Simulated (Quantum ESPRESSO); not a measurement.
**MgNi3C (Pm-3m): phonons by level of theory**

Wanted: the same phonon run on MgNi3C (Pm-3m) at several levels.

Program: Quantum ESPRESSO 7.5. Level of theory: DFT LDA, scalar-relativistic, plane waves, PseudoDojo norm-conserving pseudopotentials. Results are calculated unless marked as measured.

### Step 1. The starting structure

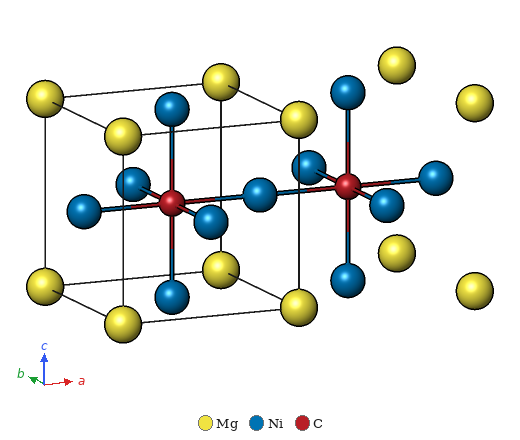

Start, viewed slightly off an axis; magnesium yellow, nickel blue, carbon red. 2×1×1 cells are drawn. Some periodic images of atoms are drawn too.

Structure file:

```
Mg Ni C
1.0
     3.80890    0.00000    0.00000
     0.00000    3.80890    0.00000
     0.00000    0.00000    3.80890
Mg Ni C
1 3 1
Direct
  0.00000 0.00000 0.00000
  0.00000 0.50000 0.50000
  0.50000 0.00000 0.50000
  0.50000 0.50000 0.00000
  0.50000 0.50000 0.50000
```

### Step 2. A first look

Before anything dear is run, a loose run with smearing shows whether this is a metal and how far the cell is from rest.

probe.in

```
&CONTROL
  calculation = 'scf'
  prefix      = 'x'
  outdir      = './tmp'
  pseudo_dir  = './pseudo'
  tprnfor     = .true.
  tstress     = .true.
  verbosity   = 'high'
/
&SYSTEM
  ibrav       = 1
  celldm(1)   = 7.19777784
  nat         = 5
  ntyp        = 3
  ecutwfc     = 98.0
  occupations = 'smearing'
  smearing    = 'gaussian'
  degauss     = 0.01
/
&ELECTRONS
  conv_thr         = 1.0d-07
  mixing_beta      = 0.7
  electron_maxstep = 100
/
ATOMIC_SPECIES
 Mg     24.3050  Mg.upf
 Ni     58.6934  Ni.upf
 C      12.0110  C.upf
ATOMIC_POSITIONS crystal
 Mg     0.000000000   0.000000000   0.000000000
 Ni     0.000000000   0.500000000   0.500000000
 Ni     0.500000000   0.000000000   0.500000000
 Ni     0.500000000   0.500000000   0.000000000
 C      0.500000000   0.500000000   0.500000000
K_POINTS automatic
 6 6 6 0 0 0
```

Started as:

```bash
> OMP_NUM_THREADS=1 mpirun -n 4 pw.x -nk 4 -in probe.in > probe.out
```

What it wrote:

```text
[banners, grids, parts of the stress and lines that vanish by symmetry left out]
Program PWSCF v.7.5
     bravais-lattice index     =            1
     lattice parameter (alat)  =       7.1978  a.u.
[...]
kinetic-energy cutoff     =      98.0000  Ry
     charge density cutoff     =     392.0000  Ry
     scf convergence threshold =      1.0E-07
[...]
Exchange-correlation= SLA  PW   NOGX NOGC
                           (   1   4   0   0   0   0   0)
[...]
48 Sym. Ops., with inversion, found
[...]
(     0          1          0      )
                  (     0          0          1      )
[...]
(  0.0000000  1.0000000  0.0000000 )
                  (  0.0000000  0.0000000  1.0000000 )
[...]
(     0         -1          0      )
                  (     0          0          1      )
[...]
( -1.0000000  0.0000000  0.0000000 )
                  (  0.0000000  1.0000000  0.0000000 )
[...]
number of k points=    20  Gaussian smearing, width (Ry)=  0.0100
[...]
End of self-consistent calculation
[...]
the Fermi energy is    14.3546 ev
!    total energy              =   -1136.68830090 Ry
[...]
convergence has been achieved in   7 iterations
[...]
atom    1 type  1   force =     0.00000000    0.00000000    0.00000000
     atom    2 type  2   force =     0.00000000    0.00000000    0.00000000
     atom    3 type  2   force =     0.00000000    0.00000000    0.00000000
     atom    4 type  2   force =     0.00000000    0.00000000    0.00000000
     atom    5 type  3   force =     0.00000000    0.00000000    0.00000000
[...]
Total force =     0.000000     Total SCF correction =     0.000000
[...]
total   stress  (Ry/bohr**3)                   (kbar)     P=     -109.18
[...]
XML data file, charge density, pseudopotentials, collected wavefunctions

   JOB DONE.
```

It took 16 s on 4 MPI ranks of Arm Neoverse V1, shared host.

Read from the output:

```yaml
volume_per_atom: 11.05 Å³
pressure: -10.92 GPa
gap_on_the_k_mesh: 0 eV
```

No gap opens on this mesh, so smearing is kept; the start stands at -11 GPa.

### Step 3. Relaxation

The relaxation runs at a cutoff a fifth above that of the response, since stress converges more slowly with the basis than frequencies do. Forces and stress are brought to rest with tight thresholds.

relax.in

```
&CONTROL
  calculation   = 'vc-relax'
  prefix        = 'x'
  outdir        = './tmp'
  pseudo_dir    = './pseudo'
  tprnfor       = .true.
  tstress       = .true.
  forc_conv_thr = 2.0d-05
  etot_conv_thr = 1.0d-07
  nstep         = 40
/
&SYSTEM
  ibrav       = 1
  celldm(1)   = 7.19777784
  nat         = 5
  ntyp        = 3
  ecutwfc     = 118
  occupations = 'smearing'
  smearing    = 'mv'
  degauss     = 0.02
/
&ELECTRONS
  conv_thr         = 1.0d-11
  mixing_beta      = 0.7
  electron_maxstep = 100
/
&IONS
/
&CELL
  press_conv_thr = 0.2
/
ATOMIC_SPECIES
 Mg     24.3050  Mg.upf
 Ni     58.6934  Ni.upf
 C      12.0110  C.upf
ATOMIC_POSITIONS crystal
 Mg     0.000000000   0.000000000   0.000000000
 Ni     0.000000000   0.500000000   0.500000000
 Ni     0.500000000   0.000000000   0.500000000
 Ni     0.500000000   0.500000000   0.000000000
 C      0.500000000   0.500000000   0.500000000
K_POINTS automatic
 6 6 6 0 0 0
```

Started as:

```bash
> OMP_NUM_THREADS=1 mpirun -n 4 pw.x -nk 4 -in relax.in > relax.out
```

What it wrote:

```text
[banners, grids, parts of the stress and lines that vanish by symmetry left out]
[banner, memory and clock lines left out]
Program PWSCF v.7.5

[...]
kinetic-energy cutoff     =     118.0000  Ry
     charge density cutoff     =     472.0000  Ry
     scf convergence threshold =      1.0E-11
[...]
energy convergence thresh.=      1.0E-07
     force convergence thresh. =      2.0E-05
     press convergence thresh. =      2.0E-01
     Exchange-correlation= SLA  PW   NOGX NOGC
                           (   1   4   0   0   0   0   0)
[...]
48 Sym. Ops., with inversion, found
[...]
number of k points=    20  Marzari-Vanderbilt smearing, width (Ry)=  0.0200
[...]
End of self-consistent calculation
[...]
the Fermi energy is    14.3967 ev
!    total energy              =   -1136.68656262 Ry
[...]
convergence has been achieved in  10 iterations
[...]
atom    1 type  1   force =     0.00000000    0.00000000    0.00000000
     atom    2 type  2   force =     0.00000000    0.00000000    0.00000000
     atom    3 type  2   force =     0.00000000    0.00000000    0.00000000
     atom    4 type  2   force =     0.00000000    0.00000000    0.00000000
     atom    5 type  3   force =     0.00000000    0.00000000    0.00000000
     Total force =     0.000000     Total SCF correction =     0.000000
[...]
total   stress  (Ry/bohr**3)                   (kbar)     P=     -108.81
[...]
number of bfgs steps    =   0
[...]
CELL_PARAMETERS (alat=  7.19777784)
[...]
ATOMIC_POSITIONS (crystal)
Mg               0.0000000000        0.0000000000        0.0000000000
Ni               0.0000000000        0.5000000000        0.5000000000
Ni               0.5000000000        0.0000000000        0.5000000000
Ni               0.5000000000        0.5000000000        0.0000000000
[...]
New effective cutoffs (rho, wfc):  489.63  122.47
[...]
End of self-consistent calculation
[...]
the Fermi energy is    15.4836 ev
!    total energy              =   -1136.69492441 Ry
[...]
convergence has been achieved in   9 iterations
[...]
atom    1 type  1   force =     0.00000000    0.00000000    0.00000000
     atom    2 type  2   force =     0.00000000    0.00000000    0.00000000
     atom    3 type  2   force =     0.00000000    0.00000000    0.00000000
     atom    4 type  2   force =     0.00000000    0.00000000    0.00000000
     atom    5 type  3   force =     0.00000000    0.00000000    0.00000000
     Total force =     0.000000     Total SCF correction =     0.000000
[...]
total   stress  (Ry/bohr**3)                   (kbar)     P=       -7.04
[...]
number of bfgs steps    =   1
[...]
CELL_PARAMETERS (alat=  7.19777784)
[...]
ATOMIC_POSITIONS (crystal)
[...]
New effective cutoffs (rho, wfc):  490.86  122.78
[...]
End of self-consistent calculation
[...]
the Fermi energy is    15.5588 ev
!    total energy              =   -1136.69495265 Ry
[...]
convergence has been achieved in  10 iterations
[...]
atom    1 type  1   force =     0.00000000    0.00000000    0.00000000
     atom    2 type  2   force =     0.00000000    0.00000000    0.00000000
     atom    3 type  2   force =     0.00000000    0.00000000    0.00000000
     atom    4 type  2   force =     0.00000000    0.00000000    0.00000000
[...]
Total force =     0.000000     Total SCF correction =     0.000000
[...]
total   stress  (Ry/bohr**3)                   (kbar)     P=        0.77
[...]
number of bfgs steps    =   2
[...]
CELL_PARAMETERS (alat=  7.19777784)
[...]
ATOMIC_POSITIONS (crystal)
[...]
New effective cutoffs (rho, wfc):  490.73  122.75
[...]
End of self-consistent calculation
[...]
the Fermi energy is    15.5513 ev
!    total energy              =   -1136.69495299 Ry
[...]
convergence has been achieved in   7 iterations
[...]
Total force =     0.000000     Total SCF correction =     0.000000
[...]
total   stress  (Ry/bohr**3)                   (kbar)     P=       -0.01
[...]
number of bfgs steps    =   3
[...]
small trust_radius: resetting bfgs history
[...]
CELL_PARAMETERS (alat=  7.19777784)
[...]
ATOMIC_POSITIONS (crystal)
[...]
New effective cutoffs (rho, wfc):  490.73  122.75
[...]
End of self-consistent calculation
[...]
the Fermi energy is    15.5514 ev
!    total energy              =   -1136.69495299 Ry
[...]
convergence has been achieved in   3 iterations
[...]
atom    3 type  2   force =     0.00000000    0.00000000    0.00000000
     atom    4 type  2   force =     0.00000000    0.00000000    0.00000000
     atom    5 type  3   force =     0.00000000    0.00000000    0.00000000
     Total force =     0.000000     Total SCF correction =     0.000000
[...]
total   stress  (Ry/bohr**3)                   (kbar)     P=        0.00
[...]
bfgs converged in   5 scf cycles and   4 bfgs steps
[...]
End of BFGS Geometry Optimization
     Final enthalpy           =   -1136.6949529897 Ry
     File ./tmp/x.bfgs deleted, as requested
[...]
CELL_PARAMETERS (alat=  7.19777784)
[...]
ATOMIC_POSITIONS (crystal)
[...]
Ni               0.5000000000        0.5000000000        0.0000000000
C                0.5000000000        0.5000000000        0.5000000000
[...]
Final scf calculation at the relaxed structure.
[...]
kinetic-energy cutoff     =     118.0000  Ry
     charge density cutoff     =     472.0000  Ry
     scf convergence threshold =      1.0E-13
[...]
press convergence thresh. =      2.0E-01
     Exchange-correlation= SLA  PW   NOGX NOGC
                           (   1   4   0   0   0   0   0)
[...]
48 Sym. Ops., with inversion, found
[...]
number of k points=    20  Marzari-Vanderbilt smearing, width (Ry)=  0.0200
[...]
End of self-consistent calculation
[...]
the Fermi energy is    15.5514 ev
!    total energy              =   -1136.69493059 Ry
[...]
convergence has been achieved in  12 iterations
[...]
atom    1 type  1   force =     0.00000000    0.00000000    0.00000000
     atom    2 type  2   force =     0.00000000    0.00000000    0.00000000
     atom    3 type  2   force =     0.00000000    0.00000000    0.00000000
     atom    4 type  2   force =     0.00000000    0.00000000    0.00000000
     atom    5 type  3   force =     0.00000000    0.00000000    0.00000000
     Total force =     0.000000     Total SCF correction =     0.000000
[...]
total   stress  (Ry/bohr**3)                   (kbar)     P=       -0.03
[...]
XML data file, charge density, pseudopotentials, collected wavefunctions
```

The job ended after 2.4 min (4 MPI ranks).

Relaxation path:

```csv
step,energy less that of the first step (eV),largest force (eV/Å),pressure (GPa),volume (Å³)
1,0.0000,0.0000,-10.88,55.26
2,-0.1138,0.0000,-0.70,52.25
3,-0.1142,0.0000,0.08,52.05
4,-0.1142,0.0000,0.00,52.07
5,-0.1142,0.0000,0.00,52.07
6,-0.1139,0.0000,0.00,52.07
```

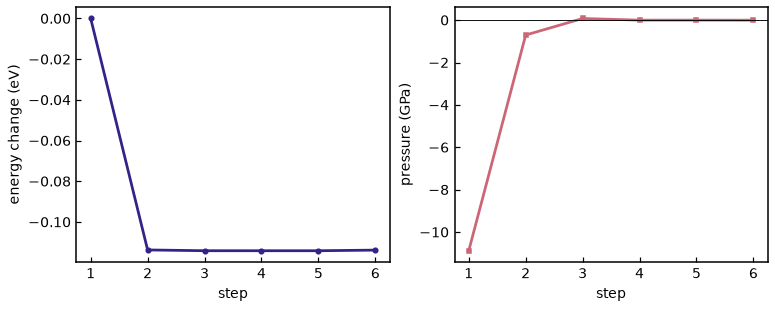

Energy and pressure along the relaxation.

```csv
"conventional cell, symmetrised",before,after,change
a (Å),3.809,3.734,-2.0 %
b (Å),3.809,3.734,-2.0 %
c (Å),3.809,3.734,-2.0 %
volume (Å³/atom),11.05,10.41,-5.8 %
```

Final coordinates:

```
CELL_PARAMETERS angstrom
3.73425 0.00000 0.00000
0.00000 3.73425 0.00000
0.00000 0.00000 3.73425
ATOMIC_POSITIONS crystal
Mg 0.00000 0.00000 0.00000
Ni 0.00000 0.50000 0.50000
Ni 0.50000 0.00000 0.50000
Ni 0.50000 0.50000 0.00000
C 0.50000 0.50000 0.50000
```

The last row of the table of steps is pw.x's closing run on a basis chosen anew for the final cell, so its energy can jump.

This step gave:

- volume per atom: 10.41 Å³
- pressure: -0.003000 GPa

The volume changes by -5.8 % from the cell with which this run began.

### Step 4. Ground state

The response is built on this ground state, so it is converged far tighter than an energy would need. Smearing stays on, as the first look found no gap above 0.3 eV.

scf.in

```
&CONTROL
  calculation = 'scf'
  prefix      = 'x'
  outdir      = './tmp'
  pseudo_dir  = './pseudo'
  tprnfor     = .true.
  tstress     = .true.
/
&SYSTEM
  ibrav       = 1
  celldm(1)   = 7.05670379
  nat         = 5
  ntyp        = 3
  ecutwfc     = 98.0
  occupations = 'smearing'
  smearing    = 'mv'
  degauss     = 0.02
/
&ELECTRONS
  conv_thr         = 1.0d-12
  mixing_beta      = 0.7
  electron_maxstep = 100
/
ATOMIC_SPECIES
 Mg     24.3050  Mg.upf
 Ni     58.6934  Ni.upf
 C      12.0110  C.upf
ATOMIC_POSITIONS crystal
 Mg     0.000000000   0.000000000   0.000000000
 Ni     0.000000000   0.500000000   0.500000000
 Ni     0.500000000   0.000000000   0.500000000
 Ni     0.500000000   0.500000000   0.000000000
 C      0.500000000   0.500000000   0.500000000
K_POINTS automatic
 8 8 8 0 0 0
```

Started as:

```bash
> OMP_NUM_THREADS=1 mpirun -n 4 pw.x -nk 4 -in scf.in > scf.out
```

What it wrote:

```text
[banners, grids, parts of the stress and lines that vanish by symmetry left out]
[banner, memory and clock lines left out]
Program PWSCF v.7.5

[...]
kinetic-energy cutoff     =      98.0000  Ry
     charge density cutoff     =     392.0000  Ry
     scf convergence threshold =      1.0E-12
[...]
Exchange-correlation= SLA  PW   NOGX NOGC
                           (   1   4   0   0   0   0   0)
[...]
48 Sym. Ops., with inversion, found
[...]
number of k points=    35  Marzari-Vanderbilt smearing, width (Ry)=  0.0200
[...]
End of self-consistent calculation
[...]
the Fermi energy is    15.5699 ev
!    total energy              =   -1136.69431437 Ry
[...]
convergence has been achieved in  12 iterations
[...]
atom    1 type  1   force =     0.00000000    0.00000000    0.00000000
     atom    2 type  2   force =     0.00000000    0.00000000    0.00000000
     atom    3 type  2   force =     0.00000000    0.00000000    0.00000000
     atom    4 type  2   force =     0.00000000    0.00000000    0.00000000
     atom    5 type  3   force =     0.00000000    0.00000000    0.00000000
     Total force =     0.000000     Total SCF correction =     0.000000
[...]
total   stress  (Ry/bohr**3)                   (kbar)     P=        0.80
[...]
XML data file, charge density, pseudopotentials, collected wavefunctions
```

Wall time 41 s (4 MPI ranks).

Numbers from this step:

```yaml
pressure: 0.08 GPa
```

The cell stands at 0.08 GPa, close enough for phonons.

(Part 1 of 4 ends here.)

[Host names and launcher messages were left out of these logs when they were recorded.]

[Logs are printed without paths, hosts, clocks, repeated set-up lines and the standing remarks that a program may print on its own settings, such as how far it seeks lower states.]

[Hosts, paths, dates, database ids (printed as entryN), source tags and the programs' standing remarks are cut or masked in the printed files.]
